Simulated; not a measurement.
# Valence photoemission of 1T-TiTe₂ monolayer: which shell makes which peak

1T-TiTe₂ monolayer; a = 3.777 Å in the plane. A PBE calculation by the program (a plane-wave cutoff of 420 eV and 18 × 18 × 1 k-points). Each shell's density of states is weighted with its atomic cross section and its angular factor (linearly polarised light, analyser at 10°) and broadened (Gaussian of 0.2 eV, Lorentzian of 0.2 eV growing by 0.05 eV per eV of depth). Atoms further below the surface count less.

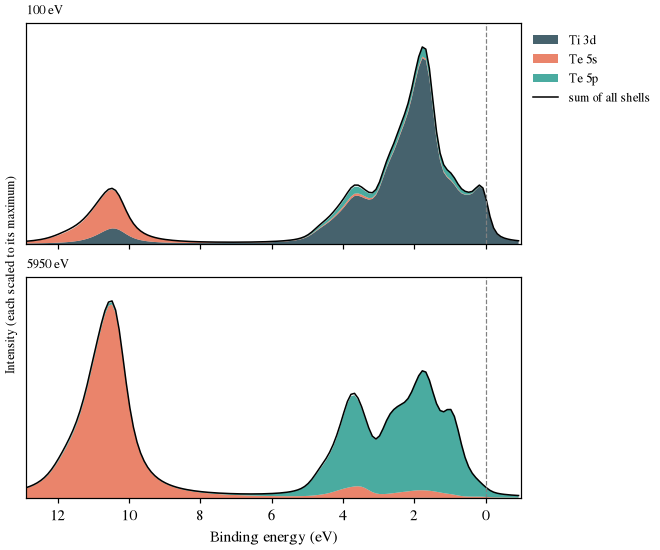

At 100 eV the plotted intensity is mostly Ti 3d (79 %) with Te 5s (14 %). At 5950 eV the plotted intensity is a mix of Te 5p (50 %) and Te 5s (49 %). The share of Te 5p grows the most on going to the higher photon energy. Between 100 and 5950 eV the cross section per electron falls by a factor of 1.5 × 10⁶ for Ti 3d and of 680 for Te 5s.

Kohn–Sham levels stand in for ionisation energies here, which is an approximation. Counted by oxidation states this would be a semiconductor: PBE makes gaps too small and may have closed this one. Spin–orbit coupling is left out; with Te it would split and shift some states.

The run (SCF, bands and DOS, PBE, TiTe2, 3 atoms, k-mesh 18×18×1, cutoff 420 eV) took 4.1 s on 8 threads of Arm Neoverse V2, shared host.
